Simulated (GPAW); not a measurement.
**A GW chain in GPAW: Bi2Te3 (Tellurobismuthite)**

How does a plane-wave GW calculation on Bi2Te3 (Tellurobismuthite) run from the first input to the gap?

Calculated with GPAW 26.7.0; LDA and many-body steps on it, plane waves.

**What was measured.**

- Gap 170 meV: fundamental gap, upper end of quoted experimental range; earlier experiments; bulk crystal (quoted in “Bulk Band Structure of Bi2Te3”, 2014, arxiv:1403.3050).

- Gap 175 ± 10 meV: direct gap in the mirror planes; Landau level spectroscopy, quoted from earlier work; film (quoted in “Electronic band structure of Sb2Te3”, 2023, arxiv:2312.07402).

- Gap 0.14 eV: indirect optical gap from Tauc plot; FTIR optical absorption; 300 K; ceramic (individual Bi2Te3) (“Metavalently bonded tellurides: the essence of improved thermoelectric performance in elemental Te”, 2024, pmc:11014947).

- Gap 145 meV: indirect bulk gap, separation between bulk valence band and bulk conduction band from ARPES; ARPES (He I, 21.2 eV); 300 K; film (10 quintuple layer MBE film, air-exposed for 5 min so that the conduction band is occupied) on BaF2 (111) (“Intrinsic conduction through topological surface states of insulating Bi2Te3 epitaxial thin films”, 2014, arxiv:1410.1356).

- Gap 130 meV: fundamental gap, lower end of quoted experimental range; earlier experiments; bulk crystal (quoted in “Bulk Band Structure of Bi2Te3”, 2014, arxiv:1403.3050).

This is a selection; 1 further report is not listed.

### 1. Starting point

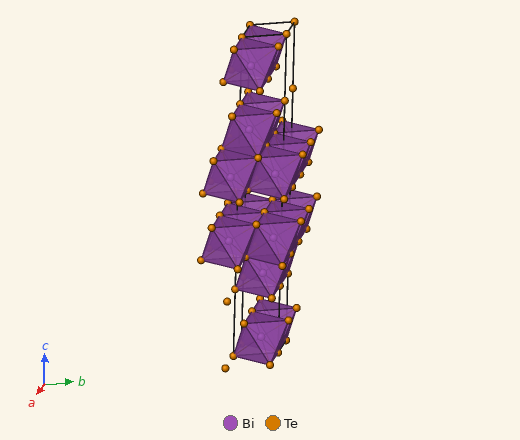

The starting structure, seen slightly off an axis (bismuth purple, tellurium orange). 2×1×1 cells are drawn. This picture shows the conventional cell, with its axes. Bonds to atoms that aren't drawn are left out. Some periodic images of atoms are drawn too.

Structure file:

```cif
data_structure
_symmetry_space_group_name_H-M 'R-3m:H'
_symmetry_Int_Tables_number 166
_cell_length_a 4.3860
_cell_length_b 4.3860
_cell_length_c 30.4970
_cell_angle_alpha 90.000
_cell_angle_beta 90.000
_cell_angle_gamma 120.000
_cell_volume 508.07
loop_
_atom_site_label
_atom_site_type_symbol
_atom_site_symmetry_multiplicity
_atom_site_Wyckoff_symbol
_atom_site_fract_x
_atom_site_fract_y
_atom_site_fract_z
_atom_site_occupancy
Bi1 Bi 6 c 0.66667 0.33333 0.73333 1
Te1 Te 3 a 0.00000 0.00000 0.00000 1
Te2 Te 6 c 0.33333 0.66667 0.87617 1
```

The cell and positions come from the Crystallography Open Database and are kept as given unless a step says otherwise. Spin-orbit coupling is left out unless a step names it.

### 2. Ground state

This step: GPAW 26.7.0; DFT, LDA, plane waves, PAW.

The ground-state density comes first.

run.py reads:

```python
import json
import numpy as np
from gpaw.mpi import world
from ase import Atoms
from gpaw import GPAW, PW, FermiDirac

atoms = Atoms(['Bi', 'Bi', 'Te', 'Te', 'Te'],
    cell=[[2.1930000000, 1.2661291403, 10.1656666667],
      [-2.1930000000, 1.2661291403, 10.1656666667],
      [0.0000000000, -2.5322582807, 10.1656666667]],
    scaled_positions=[[0.4000000000, 0.4000000000, 0.4000000000],
      [0.6000000000, 0.6000000000, 0.6000000000],
      [0.0000000000, 0.0000000000, 0.0000000000],
      [0.2095000000, 0.2095000000, 0.2095000000],
      [0.7905000000, 0.7905000000, 0.7905000000]],
    pbc=(True, True, True))
calc = GPAW(mode=PW(450),
    xc='LDA',
    kpts={'size': (6, 6, 6), 'gamma': True},
    occupations=FermiDirac(0.001),
    nbands=-8,
    convergence={'density': 1e-6, 'bands': -3},
    maxiter=100,
    txt='gs.txt')
atoms.calc = calc
res = {'energy': atoms.get_potential_energy()}
kpts = calc.get_ibz_k_points()
res['kpts'] = kpts
res['eigenvalues'] = [calc.get_eigenvalues(kpt=k) for k in range(len(kpts))]
res['n_electrons'] = calc.get_number_of_electrons()
calc.write('gs.gpw')

if world.rank == 0:
    with open('result.json', 'w') as f:
        json.dump(res, f, default=lambda x: x.tolist())
```

On the command line:

```
$ mpirun -n 8 gpaw python run.py
```

Numbers of over 12 decimals in the logs are rounded to 6 here.

The program printed:

```text
__  _  _
 | _ |_)|_||  |
 |__||  | ||/\| - 26.7.0

Input parameters:
  mode=PW(ecut=450.000000),
  convergence={'density': 1e-06, 'bands': -3},
  kpts=MonkhorstPack(size=(6, 6, 6), gamma=True),
  maxiter=100,
  nbands=-8,
  occupations=Occupations(name='fermi-dirac', width=0.001, fixmagmom=False),
  xc=XC(name='LDA')
  [... matrices ...]
Diagonalizing LCAO Hamiltonian
Converting LCAO to pw mode

       Te

       Bi

       Bi

       Te

       Te

Atoms  # Å, Bohr magnetons
|   | symbol |        x |         y |         z |    initial magnetic moments |
| 0 |     Bi | 0.000000 | -0.000000 | 12.198800 | ( 0.0000,  0.0000,  0.0000) |
| 1 |     Bi | 0.000000 | -0.000000 | 18.298200 | ( 0.0000,  0.0000,  0.0000) |
| 2 |     Te | 0.000000 |  0.000000 |  0.000000 | ( 0.0000,  0.0000,  0.0000) |
| 3 |     Te | 0.000000 | -0.000000 |  6.389122 | ( 0.0000,  0.0000,  0.0000) |
| 4 |     Te | 0.000000 | -0.000000 | 24.107879 | ( 0.0000,  0.0000,  0.0000) |

Unit cell  # Å
| periodic |         x |         y |         z |   lengths |    angles |
|      yes |  2.193000 |  1.266129 | 10.165667 | 10.476312 | 24.166112 |
|      yes | -2.193000 |  1.266129 | 10.165667 | 10.476312 | 24.166112 |
|      yes |  0.000000 | -2.532258 | 10.165667 | 10.476312 | 24.166112 |

Number of symmetries: 12
Symmetry operations  # r_c * U_cc + t_c -> r_c
|    | kind |            matrix            |
|  0 |  E   |  1, 0, 0,  0, 1, 0,  0, 0, 1 |
|  1 |  σ   |  1, 0, 0,  0, 0, 1,  0, 1, 0 |
|  2 |  σ   |  0, 1, 0,  1, 0, 0,  0, 0, 1 |
|  3 |  C3  |  0, 1, 0,  0, 0, 1,  1, 0, 0 |
|  4 |  C3  |  0, 0, 1,  1, 0, 0,  0, 1, 0 |
|  5 |  σ   |  0, 0, 1,  0, 1, 0,  1, 0, 0 |
|  6 |  C2  |  0, 0,-1,  0,-1, 0, -1, 0, 0 |
|  7 |  S6  |  0, 0,-1, -1, 0, 0,  0,-1, 0 |
|  8 |  S6  |  0,-1, 0,  0, 0,-1, -1, 0, 0 |
|  9 |  C2  |  0,-1, 0, -1, 0, 0,  0, 0,-1 |
| 10 |  C2  | -1, 0, 0,  0, 0,-1,  0,-1, 0 |
| 11 |  i   | -1, 0, 0,  0,-1, 0,  0, 0,-1 |

BZ-sampling:
  Number of BZ points: 216
  Number of IBZ points: 32

  Monkhorst-Pack size: [6, 6, 6]
  Monkhorst-Pack shift: [0.083333, 0.083333, 0.083333]

K-points  # in reciprocal-cell coordinates
|     |                                coordinates |     weight |
|   0 | (  0.00000000,   0.00000000,   0.00000000) | 0.00462963 |
|   1 | (  0.16666667,   0.00000000,  -0.16666667) | 0.02777778 |
|   2 | (  0.16666667,   0.00000000,   0.00000000) | 0.02777778 |
|   3 | (  0.16666667,   0.16666667,  -0.16666667) | 0.02777778 |
|   4 | (  0.16666667,   0.16666667,   0.00000000) | 0.02777778 |
|   5 | (  0.16666667,   0.16666667,   0.16666667) | 0.00925926 |
|   6 | (  0.33333333,  -0.16666667,  -0.16666667) | 0.02777778 |
|   7 | (  0.33333333,   0.00000000,  -0.33333333) | 0.02777778 |
|   8 | (  0.33333333,   0.00000000,  -0.16666667) | 0.05555556 |
|   9 | (  0.33333333,   0.00000000,   0.00000000) | 0.02777778 |
| ... |                                            |            |
|  31 | (  0.50000000,   0.50000000,   0.50000000) | 0.00462963 |

Plane wave coefficients: 3698
Cutoff: 450.000000 eV

Spin-components: 1 (collinear spins)
Bands:           32
Projectors:      27
Spin-degeneracy: 2
Datatype:        complex128

  Storage: CPU
  Wave functions: 60_243_968 bytes (7_530_496 per core)
  Projectors: 47_065_600 bytes (5_883_200 per core)
  [... matrices ...]
Parallelization:
  kpt:    8
  domain: 1
  band:   1

Density:
  Valence electrons: 48.0
  Components: 1
  Grid points: [54 54 54]
  Charge: 0.0  # |e|

Potential:
  Grid points: [54 54 54]

species:
  Bi:
    name:    Bismuth
    Z:       83.0
    valence: 15
    core:    68
    charge:  0.0  # [|e|]
    compensation charges:
      type: gauss
      rc: 0.38  # [Å]
      lmax: 2
    cutoffs:
      filter: 2.23  # [Å]
      core: 2.33  # [Å]
    projectors
    | kind |    occ | energy [eV] | rcut [Å] |
    |   6s |  2.000 |     -14.665 |    1.286 |
    |   6p |  3.000 |      -4.777 |    1.275 |
    |   5d | 10.000 |     -27.225 |    1.349 |
    |    s |        |      12.546 |    1.286 |
    |    p |        |      22.434 |    1.275 |
    |    d |        |      -0.013 |    1.349 |

    Using partial waves for Bi as LCAO basis

  Te:
    name:    Tellurium
    Z:       52.0
    valence: 6
    core:    46
    charge:  0.0  # [|e|]
    compensation charges:
      type: gauss
      rc: 0.36  # [Å]
      lmax: 2
    cutoffs:
      filter: 2.09  # [Å]
      core: 3.17  # [Å]
    projectors
    | kind |    occ | energy [eV] | rcut [Å] |
    |   5s |  2.000 |     -15.337 |    1.180 |
    |   5p |  4.000 |      -6.113 |    1.196 |
    |    s |        |      11.875 |    1.180 |
    |    p |        |      21.098 |    1.196 |
    |    d |        |       0.000 |    1.238 |

    Using partial waves for Te as LCAO basis

Reference energy: -1722989.183779  # eV

eigensolver:
  PPCG
  Converge bands: -3
  niter=2

density mixing:
  MSR1-Mixer
  Pratt-step length: 0.05
  Maximum mixing coefficient: 0.75
  Old densities: 10
  SVD Regularization: 0.005
  Good broyden scale: 1.0
  Trust region scale: 1.0
  Backstep threshold: 4.0
  History deletion threshold: 6.0
  Fourier metric: weight=20.0, sigma=0.015

occupation numbers:
  Fermi-Dirac:
    width: 0.0010  # eV

poisson solver:
  ecut: 3600.000000  # eV

xc functional:
  name: None

Initialization done in: 3.445 s

convergence criteria:
- Maximum integral of absolute [dens]ity change: 1e-06 electrons / valence electron
- Maximum [total energy] change in last 3 cyles: 0.0005 eV / valence electron
- Maximum integral of absolute [eigenst]ate change: 4e-08 eV^2 / valence electron
maximum number of iterations: 100

SCF iterations
|iter     |     time |      energy | eigst |  dens |
|iter:   1|  |  -23.669784 | -0.07 |       |
|iter:   2|  |  -23.608874 | -1.60 | -1.35 |
|iter:   3|  |  -23.553302 | -2.15 | -1.40 |
|iter:   4|  |  -23.433677 | -2.26 | -1.60 |
|iter:   5|  |  -23.427797 | -3.40 | -1.96 |
|iter:   6|  |  -23.426408c| -4.02 | -2.31 |
|iter:   7|  |  -23.426496c| -5.25 | -3.21 |
|iter:   8|  |  -23.426527c| -5.80 | -3.67 |
|iter:   9|  |  -23.426528c| -6.92 | -4.60 |
|iter:  10|  |  -23.426529c| -7.91c| -4.83 |
|iter:  11|  |  -23.426529c| -8.53c| -5.40 |
|iter:  12|  |  -23.426529c| -9.05c| -6.20c|

Converged in 12 steps
SCF loop duration: 24.045 s (2.004 s/step)
Energy contributions relative to reference atoms: (reference = -1722989.183779)
  [... matrices ...]
Energy contributions:
  Kinetic:          50.267141
  Coulomb:         -49.194092
  Zero:             -2.435295
  External:          0.000000
  Xc:              -22.064283
  Entropy:          -0.000000
  Spinorbit:         0.000000
  ----------------------------
  Free energy:     -23.426529
  Extrapolated:    -23.426529

dipole moment: (0.000000, 0.000000, -130.901659)  # |e|*Ang

Fermi level: 5.775
Eigenvalues  # (at kpt = [0.000, 0.000, 0.000])
| band index |      eig [eV] | occ [0-2] |
|          0 |       -17.593 |     2.000 |
|        ... |               |           |
|         16 |         3.559 |     2.000 |
|         17 |         3.919 |     2.000 |
|         18 |         3.919 |     2.000 |
|         19 |         3.947 |     2.000 |
|         20 |         3.947 |     2.000 |
|         21 |         4.805 |     2.000 |
|         22 |         4.805 |     2.000 |
|         23 |         5.661 |     2.000 |
|         24 |         5.844 |     0.000 |
|         25 |         6.267 |     0.000 |
|         26 |         6.267 |     0.000 |
|         27 |         7.566 |     0.000 |
|         28 |         7.715 |     0.000 |
|         29 |         7.715 |     0.000 |
|         30 |        10.489 |     0.000 |
|         31 |        10.965 |     0.000 |

Gap: 0.182 eV
Transition (v -> c):
  (s=0, k=0, n=23, [0.00, 0.00, 0.00]) -> (s=0, k=0, n=24, [0.00, 0.00, 0.00])
No difference between direct/indirect transitions
# Writing to gs.gpw (mode='')
  [... matrices ...]
```

Wall time 29 s (8 MPI ranks of Intel Xeon Platinum 8488C (Sapphire Rapids), shared host); peak memory 2.8 GiB; 3.9 min of CPU time.

This step gave:

* total energy: -23.43 eV
* gap: 0.1822 eV
* k of the valence top: 0, 0, 0
* k of the conduction bottom: 0, 0, 0
* least direct gap: 0.1822 eV

The gap is direct, at Γ.

### 3. Empty states on the mesh, 4×4×4 mesh, 211 bands

The sums over transitions need many empty states on a uniform mesh; this step solves for them.

run.py reads:

```python
import json
import numpy as np
from gpaw.mpi import world
from gpaw import GPAW

calc = GPAW('gs.gpw').fixed_density(kpts={'size': (4, 4, 4), 'gamma': True},
    nbands=246,
    convergence={'bands': 211},
    txt='nscf.txt')
calc.write('full.gpw', mode='all')
res = {}
kpts = calc.get_ibz_k_points()
res['kpts'] = kpts
res['eigenvalues'] = [calc.get_eigenvalues(kpt=k) for k in range(len(kpts))]
res['n_electrons'] = calc.get_number_of_electrons()

if world.rank == 0:
    with open('result.json', 'w') as f:
        json.dump(res, f, default=lambda x: x.tolist())
```

On the command line:

```
$ mpirun -n 8 gpaw python run.py
```

The program printed:

```text
Diagonalizing LCAO Hamiltonian
Converting LCAO to pw mode
convergence criteria:
- Maximum integral of absolute [eigenst]ate change: 4e-08 eV^2 / valence electron
maximum number of iterations: 100

SCF iterations
|iter     |     time |      energy | eigst |  dens |
|iter:   1|  |             | +4.06 |       |
|iter:   2|  |             | +2.91 |       |
|iter:   3|  |             | +1.83 |       |
[...]
|iter:  15|  |             | -6.84 |       |
|iter:  16|  |             | -7.39 |       |
|iter:  17|  |             | -7.61c|       |
SCF steps: 17
  __  _  _
 | _ |_)|_||  |
 |__||  | ||/\| - 26.7.0

Input parameters:
  mode=PW(ecut=450.000000),
  convergence={'bands': 211},
  gpts=array([54, 54, 54]),
  kpts=MonkhorstPack(size=(4, 4, 4), gamma=True),
  maxiter=100,
  nbands=246,
  occupations=Occupations(name='fermi-dirac', width=0.001, fixmagmom=False),
  parallel={},
  xc=XC(name='LDA')
# Writing to full.gpw (mode='all')
  [... matrices ...]

timing:  # [seconds]
  Total: 0.093  # ━━━━━━━━━━━━━━━━━━━━━━━━━━━━━━━━━━━━━━━━━━━━━━━━━━━━━━━━━━━
```

Run time: 2.1 min. Hardware: 8 MPI ranks; peak memory 3.6 GiB; 17 min of CPU time.

Numbers from this step:

```
gap                                                           : 0.1822 eV
k of the valence top                                          : 0, 0, 0
k of the conduction bottom                                    : 0, 0, 0
least direct gap                                              : 0.1822 eV
k points computed                                             : 13
lowest point of the top converged band, above the valence top : 53.0416 eV
```

On this mesh the gap is 0.182 eV.

[end of part 1 of 2]

[Paths, hosts, dates, memory and timing lines, banners, echoed tables and standing remarks are left out of the program output.]

[Logs are printed without paths, hosts, clocks, repeated set-up lines and the standing remarks that a program may print on its own settings, such as how far it seeks lower states.]

[Runs of the session that timed out or met a known fault of the program may be left out.]

[Hosts, paths, dates, database ids (printed as entryN), source tags and the programs' standing remarks are cut or masked in the printed files.]
